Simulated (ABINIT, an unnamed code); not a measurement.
# A GW run on CaF2 (Fluorite) in ABINIT, with inputs changed

Aim: change inputs of a GW run on CaF2 (Fluorite) and see what moves.

Program: ABINIT 10.8.3. Level of theory: PBE and many-body steps on it, plane waves. Results are calculated unless marked as measured.

### 1. The structure

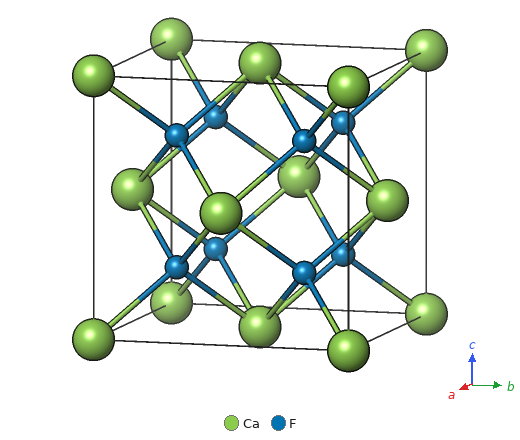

The cell as given, slightly off an axis (calcium green, fluorine blue). This picture shows the conventional cell, with its axes. Some periodic images of atoms are drawn too.

The cell and positions come from the Crystallography Open Database and are kept as given unless a step says otherwise.

### 2. Screening, 6×6×6 mesh, 161 bands, screening to 212.2 eV

This step: ABINIT 10.8.3; RPA screening on PBE, plane waves, norm-conserving pseudopotentials.

The RPA dielectric matrix is built and inverted for each q.

File run.abi:

```
acell 3*1.0 Angstrom
rprim 
  -0.000000000000 2.731000000000 2.731000000000
  2.731000000000 0.000000000000 2.731000000000
  2.731000000000 2.731000000000 -0.000000000000
ntypat 2
znucl 20 9
natom 3
typat 1 2 2
xred 
  0.000000000000 0.000000000000 0.000000000000
  0.250000000000 0.250000000000 0.250000000000
  0.750000000000 0.750000000000 0.750000000000
pp_dirpath "pseudos"
pseudos "Ca.upf, F.upf"
ecut 36
ngkpt 6 6 6
nshiftk 1
shiftk 0 0 0
kptopt 1
chksymbreak 0
istwfk *1
occopt 1
irdwfk 1
optdriver 3
nband 161
ecuteps 7.8
inclvkb 2
awtr 1
symchi 1
indata_prefix "in"
outdata_prefix "out"
tmpdata_prefix "tmp"
```

Run with:

```sh
> OMP_NUM_THREADS=1 mpirun -n 4 abinit run.abi > log
```

Output:

```text
.Version 10.8.3 of ABINIT. v10.8.2 released Aug 2026.

 Symmetries : space group Fm -3 m (#225); Bravais cF (face-center cubic)
[... echo of the input left out ...]
== DATASET  1 ==================================================================
-   mpi_nproc: 4, omp_nthreads: 1 (-1 if OMP is not activated)

--- !DatasetInfo
iteration_state: {dtset: 1, }
dimensions: {natom: 3, nkpt: 16, mband: 161, nsppol: 1, nspinor: 1, nspden: 1, mpw: 2874, }
cutoff_energies: {ecut:  36.0, pawecutdg:  -1.0, }
electrons: {nelect:   2.40000000E+01, charge:   0.00000000E+00, occopt:   1.00000000E+00, tsmear:   1.00000000E-02, }

 SCREENING: Calculation of the susceptibility and dielectric matrices

 Based on a program developped by R.W. Godby, V. Olevano, G. Onida, and L. Reining.
 Incorporated in ABINIT by V. Olevano, G.-M. Rignanese, and M. Torrent.
.Using double precision arithmetic ; gwpc =  8

[... cell and pseudopotentials left out ...]
--------------------------------------------------------------------------------

 ==== K-mesh for the wavefunctions ====
 Number of points in the irreducible wedge :    16
[... list of points left out ...]
 Together with 48 symmetry operations and time-reversal symmetry
 yields   216 points in the full Brillouin Zone.

 ==== Q-mesh for the screening function ====
 Number of points in the irreducible wedge :    16
[... list of points left out ...]
 Together with 48 symmetry operations and time-reversal symmetry
 yields   216 points in the full Brillouin Zone.

 setmesh: FFT mesh size selected  =    30x   30x   30
          total number of points  =        27000

 vcoul_init : cutoff-mode = AUXILIARY_FUNCTION
 q-points for optical limit:   1
     1)      0.000010    0.000020    0.000030

- screening: taking advantage of time-reversal symmetry
- Maximum band index for partially occupied states nbvw = 12
- Remaining bands to be divided among processors   nbcw = 149
- Number of bands treated by each node ~37

 Number of electrons calculated from density =   24.0000; Expected =   24.0000
 average of density, n =  0.087301
 r_s =    1.3984
 omega_plasma =   28.5013 [eV]

 calculating chi0 at frequencies [eV] :
  1    0.000000E+00    0.000000E+00
  2    0.000000E+00    2.850135E+01

--------------------------------------------------------------------------------
  q-point number  1        q = ( 0.000000, 0.000000, 0.000000) [r.l.u.]
--------------------------------------------------------------------------------
[... chi0 elements left out ...]
 For q-point:  0.000010 0.000020 0.000030
  dielectric constant =   2.1787
  dielectric constant without local fields =   2.3653

  Average fulfillment of the sum rule on Im[epsilon] for q-point    1 :     73.10  [%]
[... wings left out ...]
  q-point number  2        q = ( 0.166667, 0.000000, 0.000000) [r.l.u.]
--------------------------------------------------------------------------------
[... chi0 elements left out ...]
  Average fulfillment of the sum rule on Im[epsilon] for q-point    2 :     82.83  [%]

 [... 14 further q-points ...]
```

The job ended after 5.5 min (4 MPI ranks of Intel Xeon 6975P-C (Granite Rapids), shared host; peak memory 2 GiB; 22 min of CPU time).

This step gave:

| Item | Value |
| --- | --- |
| ε∞ with local fields, on this mesh, along the program's q direction | 2.179 |
| the same without local fields | 2.365 |
| plasma frequency | 28.50 eV |
| plane waves in the screening matrix | 283 |

Local fields lower ε∞ by 8 %.

### 3. Base

The self-energy is evaluated for the states that the input lists, and the levels follow from it, in one-shot runs by the linearised quasiparticle equation.

This step: G0W0 on PBE, plane waves, norm-conserving pseudopotentials.

run.abi, as its differences from that of step 2:

```diff
@@ -24,8 +24,17 @@
 irdwfk 1
-optdriver 3
+optdriver 4
 nband 161
+gwcalctyp 0
+ecutsigx 36
+symsigma 1
+nkptgw 2
+kptgw 
+  0.5000000000 0.5000000000 0.0000000000
+  0.0000000000 0.0000000000 0.0000000000
+bdgw 
+  10 14
+  10 15
 ecuteps 7.8
-inclvkb 2
-awtr 1
-symchi 1
+irdscr 1
+ppmodel 1
 indata_prefix "in"
```

Output:

```text
.Version 10.8.3 of ABINIT. v10.8.2 released Aug 2026.

 Symmetries : space group Fm -3 m (#225); Bravais cF (face-center cubic)
[... echo of the input left out ...]
== DATASET  1 ==================================================================
-   mpi_nproc: 4, omp_nthreads: 1 (-1 if OMP is not activated)

--- !DatasetInfo
iteration_state: {dtset: 1, }
dimensions: {natom: 3, nkpt: 16, mband: 161, nsppol: 1, nspinor: 1, nspden: 1, mpw: 2874, }
cutoff_energies: {ecut:  36.0, pawecutdg:  -1.0, }
electrons: {nelect:   2.40000000E+01, charge:   0.00000000E+00, occopt:   1.00000000E+00, tsmear:   1.00000000E-02, }

 SIGMA: Calculation of the GW corrections

 Based on a program developped by R.W. Godby, V. Olevano, G. Onida, and L. Reining.
 Incorporated in ABINIT by V. Olevano, G.-M. Rignanese, and M. Torrent.
.Using double precision arithmetic ; gwpc =  8

[... cell and pseudopotentials left out ...]
--------------------------------------------------------------------------------

 ==== K-mesh for the wavefunctions ====
 Number of points in the irreducible wedge :    16
[... list of points left out ...]
 Together with 48 symmetry operations and time-reversal symmetry
 yields   216 points in the full Brillouin Zone.

 ==== Q-mesh for screening function ====
 Number of points in the irreducible wedge :    16
[... list of points left out ...]
 Together with 48 symmetry operations and time-reversal symmetry
 yields   216 points in the full Brillouin Zone.

 vcoul_init : cutoff-mode = AUXILIARY_FUNCTION
 q-points for optical limit:   1
     1)      0.000010    0.000020    0.000030
 setmesh: FFT mesh size selected  =    40x   40x   40
          total number of points  =        64000

 Number of electrons calculated from density =   24.0000; Expected =   24.0000
 average of density, n =  0.087301
 r_s =    1.3984
 omega_plasma =   28.5013 [eV]

 === KS Band Gaps ===
  >>>> For spin  1
   Minimum direct gap =   7.5850 [eV], located at k-point      :   0.0000  0.0000  0.0000
   Fundamental gap    =   7.3322 [eV], Top of valence bands at :   0.5000  0.5000  0.0000
                                       Bottom of conduction at :   0.0000  0.0000  0.0000
 SIGMA fundamental parameters:
 PLASMON POLE MODEL  1
 number of plane-waves for SigmaX                 2741
 number of plane-waves for SigmaC and W            283
 number of plane-waves for wavefunctions          2741
 number of bands                                   161
 number of independent spin polarizations            1
 number of spinorial components                      1
 number of k-points in IBZ                          16
 number of q-points in IBZ                          16
 number of symmetry operations                      48
 number of k-points in BZ                          216
 number of q-points in BZ                          216
 number of frequencies for dSigma/dE                 9
 frequency step for dSigma/dE [eV]                0.25
 number of omega for Sigma on real axis              0
 max omega for Sigma on real axis  [eV]           0.00
 zcut for avoiding poles [eV]                     0.10

 EPSILON^-1 parameters (SCR file):
 dimension of the eps^-1 matrix on file            283
 dimension of the eps^-1 matrix used               283
 number of plane-waves for wavefunctions          2741
 number of bands                                   161
 number of q-points in IBZ                          16
 number of frequencies                               2
 number of real frequencies                          1
 number of imag frequencies                          1

 matrix elements of self-energy operator (all in [eV])

 Perturbative Calculation

--- !SelfEnergy_ee
iteration_state: {dtset: 1, }
kpoint     : [   0.500,    0.500,    0.000, ]
spin       : 1
KS_gap     :    8.145
QP_gap     :   12.500
Delta_QP_KS:    4.355
data: !SigmaeeData |
     Band     E0 <VxcDFT>   SigX SigC(E0)      Z dSigC/dE  Sig(E)    E-E0       E
       10   0.851 -22.573 -30.137   4.902   0.814  -0.229 -24.739  -2.166  -1.315
       11   0.851 -22.573 -30.137   4.902   0.814  -0.229 -24.739  -2.166  -1.315
       12   1.210 -23.182 -30.767   4.986   0.813  -0.230 -25.296  -2.113  -0.904
       13   9.354 -13.312  -7.386  -3.368   0.876  -0.141 -11.070   2.242  11.596
       14  10.751 -15.901  -8.408  -3.998   0.872  -0.147 -12.853   3.048  13.799

--- !SelfEnergy_ee
iteration_state: {dtset: 1, }
kpoint     : [   0.000,    0.000,    0.000, ]
spin       : 1
KS_gap     :    7.585
QP_gap     :   10.662
Delta_QP_KS:    3.077
data: !SigmaeeData |
     Band     E0 <VxcDFT>   SigX SigC(E0)      Z dSigC/dE  Sig(E)    E-E0       E
       10   0.957 -22.744 -30.353   4.929   0.814  -0.229 -24.925  -2.181  -1.224
       11   0.957 -22.744 -30.353   4.929   0.814  -0.229 -24.925  -2.181  -1.224
       12   0.957 -22.744 -30.353   4.929   0.814  -0.229 -24.925  -2.181  -1.224
       13   8.542  -9.286  -5.120  -3.159   0.890  -0.124  -8.390   0.896   9.437
       14  10.399 -14.763  -7.265  -4.049   0.874  -0.144 -11.748   3.015  13.415
       15  10.399 -14.763  -7.265  -4.049   0.874  -0.144 -11.748   3.015  13.415

== END DATASET(S) ==============================================================
================================================================================

 -outvars: echo values of variables after computation  --------
           etotal      0.0000000000E+00
            nband         161
             nkpt          16
          spgroup         225
 [... the other variables as echoed above ...]

 Calculation completed.
```

Wall time 34 s (4 MPI ranks); peak memory 2 GiB; 2.2 min of CPU time.

This step gave:

* G0W0 gap on the points computed: 10.34 eV
* starting gap on the mesh: 7.332 eV
* k of the valence top: 0.5, 0.5, 0
* k of the conduction bottom: 0, 0, 0
* Z at the valence top: 0.813
* Z at the conduction bottom: 0.89
* least direct G0W0 gap on the computed points: 10.66 eV

The gap on the mesh goes from 7.33 eV to 10.34 eV, a correction of +3.01 eV.

### 4. Exchange cutoff

run.abi, as its differences from that of step 3:

```diff
@@ -27,3 +27,3 @@
 gwcalctyp 0
-ecutsigx 36
+ecutsigx 72
 symsigma 1
```

Output:

```text
.Version 10.8.3 of ABINIT. v10.8.2 released Aug 2026.

 Symmetries : space group Fm -3 m (#225); Bravais cF (face-center cubic)
[... echo of the input left out ...]
== DATASET  1 ==================================================================
-   mpi_nproc: 4, omp_nthreads: 1 (-1 if OMP is not activated)

--- !DatasetInfo
iteration_state: {dtset: 1, }
dimensions: {natom: 3, nkpt: 16, mband: 161, nsppol: 1, nspinor: 1, nspden: 1, mpw: 2874, }
cutoff_energies: {ecut:  36.0, pawecutdg:  -1.0, }
electrons: {nelect:   2.40000000E+01, charge:   0.00000000E+00, occopt:   1.00000000E+00, tsmear:   1.00000000E-02, }

 SIGMA: Calculation of the GW corrections

 Based on a program developped by R.W. Godby, V. Olevano, G. Onida, and L. Reining.
 Incorporated in ABINIT by V. Olevano, G.-M. Rignanese, and M. Torrent.
.Using double precision arithmetic ; gwpc =  8

[... cell and pseudopotentials left out ...]
--------------------------------------------------------------------------------

 ==== K-mesh for the wavefunctions ====
 Number of points in the irreducible wedge :    16
[... list of points left out ...]
 Together with 48 symmetry operations and time-reversal symmetry
 yields   216 points in the full Brillouin Zone.

 ==== Q-mesh for screening function ====
 Number of points in the irreducible wedge :    16
[... list of points left out ...]
 Together with 48 symmetry operations and time-reversal symmetry
 yields   216 points in the full Brillouin Zone.

 vcoul_init : cutoff-mode = AUXILIARY_FUNCTION
 q-points for optical limit:   1
     1)      0.000010    0.000020    0.000030
 setmesh: FFT mesh size selected  =    48x   48x   48
          total number of points  =       110592

 Number of electrons calculated from density =   24.0000; Expected =   24.0000
[...]
number of omega for Sigma on real axis              0
 max omega for Sigma on real axis  [eV]           0.00
 zcut for avoiding poles [eV]                     0.10

 EPSILON^-1 parameters (SCR file):
 dimension of the eps^-1 matrix on file            283
 dimension of the eps^-1 matrix used               283
 number of plane-waves for wavefunctions          2741
 number of bands                                   161
 number of q-points in IBZ                          16
 number of frequencies                               2
 number of real frequencies                          1
 number of imag frequencies                          1

 matrix elements of self-energy operator (all in [eV])

 Perturbative Calculation

--- !SelfEnergy_ee
iteration_state: {dtset: 1, }
kpoint     : [   0.500,    0.500,    0.000, ]
spin       : 1
KS_gap     :    8.145
QP_gap     :   12.507
Delta_QP_KS:    4.362
data: !SigmaeeData |
     Band     E0 <VxcDFT>   SigX SigC(E0)      Z dSigC/dE  Sig(E)    E-E0       E
       10   0.851 -22.573 -30.148   4.902   0.814  -0.229 -24.747  -2.175  -1.324
       11   0.851 -22.573 -30.148   4.902   0.814  -0.229 -24.747  -2.175  -1.324
       12   1.210 -23.182 -30.778   4.986   0.813  -0.230 -25.305  -2.122  -0.913
[...]
--- !SelfEnergy_ee
iteration_state: {dtset: 1, }
kpoint     : [   0.000,    0.000,    0.000, ]
spin       : 1
KS_gap     :    7.585
QP_gap     :   10.670
Delta_QP_KS:    3.085
data: !SigmaeeData |
     Band     E0 <VxcDFT>   SigX SigC(E0)      Z dSigC/dE  Sig(E)    E-E0       E
[...]
14  10.399 -14.763  -7.265  -4.049   0.874  -0.144 -11.748   3.015  13.414
       15  10.399 -14.763  -7.265  -4.049   0.874  -0.144 -11.748   3.015  13.414

== END DATASET(S) ==============================================================
================================================================================

 -outvars: echo values of variables after computation  --------
           etotal      0.0000000000E+00
            nband         161
             nkpt          16
          spgroup         225
 [... the other variables as echoed above ...]

 Calculation completed.
```

Wall time 34 s (4 MPI ranks); peak memory 2.1 GiB; 2.3 min of CPU time.

Numbers from this step:

```
G0W0 gap on the points computed              : 10.35 eV
starting gap on the mesh                     : 7.332 eV
k of the valence top                         : 0.5, 0.5, 0
k of the conduction bottom                   : 0, 0, 0
Z at the valence top                         : 0.813
Z at the conduction bottom                   : 0.89
least direct G0W0 gap on the computed points : 10.67 eV
```

### 5. Unknown plasmon-pole model

run.abi, as its differences from that of step 4:

```diff
@@ -27,3 +27,3 @@
 gwcalctyp 0
-ecutsigx 72
+ecutsigx 36
 symsigma 1
@@ -38,3 +38,3 @@
 irdscr 1
-ppmodel 1
+ppmodel 7
 indata_prefix "in"
```

Output:

```text
.Version 10.8.3 of ABINIT. v10.8.2 released Aug 2026.

 Symmetries : space group Fm -3 m (#225); Bravais cF (face-center cubic)
================================================================================
 Values of the parameters that define the memory need of the present run
     intxc =       0    ionmov =       0      iscf =       7    lmnmax =       6
     lnmax =       6     mgfft =      40  mpssoang =       3    mqgrid =    3001
     natom =       3  nloc_mem =       1    nspden =       1   nspinor =       1
    nsppol =       1      nsym =      48    n1xccc =    2501    ntypat =       2
    occopt =       1   xclevel =       2
-    mband =         161        mffmem =           1         mkmem =           4
       mpw =        2874          nfft =       64000          nkpt =          16
================================================================================
  Rough estimation (10% accuracy) of disk space for files :
================================================================================

--------------------------------------------------------------------------------
------------- Echo of variables that govern the present computation ------------
--------------------------------------------------------------------------------
 -outvars: echo values of preprocessed input variables --------
            acell      1.8897261259E+00  1.8897261259E+00  1.8897261259E+00 Bohr

             bdgw          10      14      10      15
      chksymbreak           0
             ecut      3.60000000E+01 Hartree
          ecuteps      7.80000000E+00 Hartree
         ecutsigx      3.60000000E+01 Hartree
          ecutwfn      3.60000000E+01 Hartree
-          fftalg         312
           irdscr           1
           irdwfk           1

[...]
pspatm : epsatm=   12.33471919
         --- l  ekb(1:nproj) -->
[...]
pspatm: atomic psp has been read  and splines computed

- F Generated using ONCVPSP code by D. R. Hamann
-  9.00000   7.00000  171031                  znucl, zion, pspdat
12 -101130 2 -1 832                           pspcod,pspxc,lmax,lloc,mmax
     nproj     2     2     1
  pspatm : epsatm=    4.87625608
         --- l  ekb(1:nproj) -->
             0    6.519403    1.070094
             1   -3.955629   -1.291931
             2   -2.441503
 pspatm: atomic psp has been read  and splines computed

   5.30093553E+02                                ecore*ucvol(ha*bohr**3)
--------------------------------------------------------------------------------

 ==== K-mesh for the wavefunctions ====
 Number of points in the irreducible wedge :    16
 Reduced coordinates and weights :

     1)     0.00000000E+00  0.00000000E+00  0.00000000E+00       0.00463
     2)     1.66666667E-01  0.00000000E+00  0.00000000E+00       0.03704
     3)     3.33333333E-01  0.00000000E+00  0.00000000E+00       0.03704
[...]
Together with 48 symmetry operations and time-reversal symmetry
 yields   216 points in the full Brillouin Zone.

 ==== Q-mesh for screening function ====
 Number of points in the irreducible wedge :    16
 Reduced coordinates and weights :

[...]
15)    -3.33333333E-01  3.33333333E-01  1.66666667E-01       0.11111
    16)    -3.33333333E-01  5.00000000E-01  1.66666667E-01       0.05556

 Together with 48 symmetry operations and time-reversal symmetry
 yields   216 points in the full Brillouin Zone.

 vcoul_init : cutoff-mode = AUXILIARY_FUNCTION
 q-points for optical limit:   1
     1)      0.000010    0.000020    0.000030
 setmesh: FFT mesh size selected  =    40x   40x   40
          total number of points  =        64000

 Number of electrons calculated from density =   24.0000; Expected =   24.0000
 average of density, n =  0.087301
 r_s =    1.3984
 omega_plasma =   28.5013 [eV]

--- !BUG
message: |
    Wrong ppm%model: 7

--- !BUG
message: |
    Wrong ppm%model: 7

--- from the log ---
Wrong ppm%model: 7
```

Wall time 2.5 s (4 MPI ranks); peak memory 0.22 GiB.

The run stopped with an error after 2.5 s.

The program's words: Wrong ppm%model: 7

The fault put into this input: unknown plasmon-pole model.

### 6. Side by side

Times are wall times on 4 MPI ranks of Intel Xeon 6975P-C (Granite Rapids), shared host, good to a factor of about two. A run's time includes the screening step that it read.

| run | mesh | bands | screening cutoff (eV) | DFT gap (eV) | gap on the mesh (eV) | direct (eV) | ε∞ used | time |
| --- | --- | --- | --- | --- | --- | --- | --- | --- |
| base | 6×6×6 | 161 | 212.2 | 7.332 | 10.341 | 10.661 | 2.18 | 6 min |
| exchange cutoff | 6×6×6 | 161 | 212.2 | 7.332 | 10.350 | 10.670 | 2.18 | 6.1 min |

### 7. Summary of results

* base: 10.341 eV
* exchange cutoff: 10.350 eV
* known limits: not at the basis limit

Exchange cutoff: +0.009 eV against base (keys changed: ecutsigx). Bands and cutoff are finite, so the gap is not at the basis limit. The miss can reach some tenths of an eV and take either sign; the mesh is an error of its own. In the G0W0 runs levels were corrected at 2 k points alone, so a gap called «on the mesh» is the least over those, and an edge elsewhere would be missed.

[Paths, hosts, dates, memory and timing lines, banners, echoed tables and standing remarks are left out of the program output.]

[Logs are printed without paths, hosts, clocks, repeated set-up lines and the standing remarks that a program may print on its own settings, such as how far it seeks lower states.]

[Runs of the session that timed out or met a known fault of the program may be left out.]

[Hosts, paths, dates, database ids (printed as entryN), source tags and the programs' standing remarks are cut or masked in the printed files.]

[G0W0 gaps are taken among the corrected bands and points alone; a level outside them can change the order at an edge.]

[Where the unnamed code stands beside ABINIT at settings called matched, ABINIT's density can come from a denser mesh and the files from another edition; pairs whose starting gaps differed by over 0.03 eV were left out, so agreement reads better than it is.]
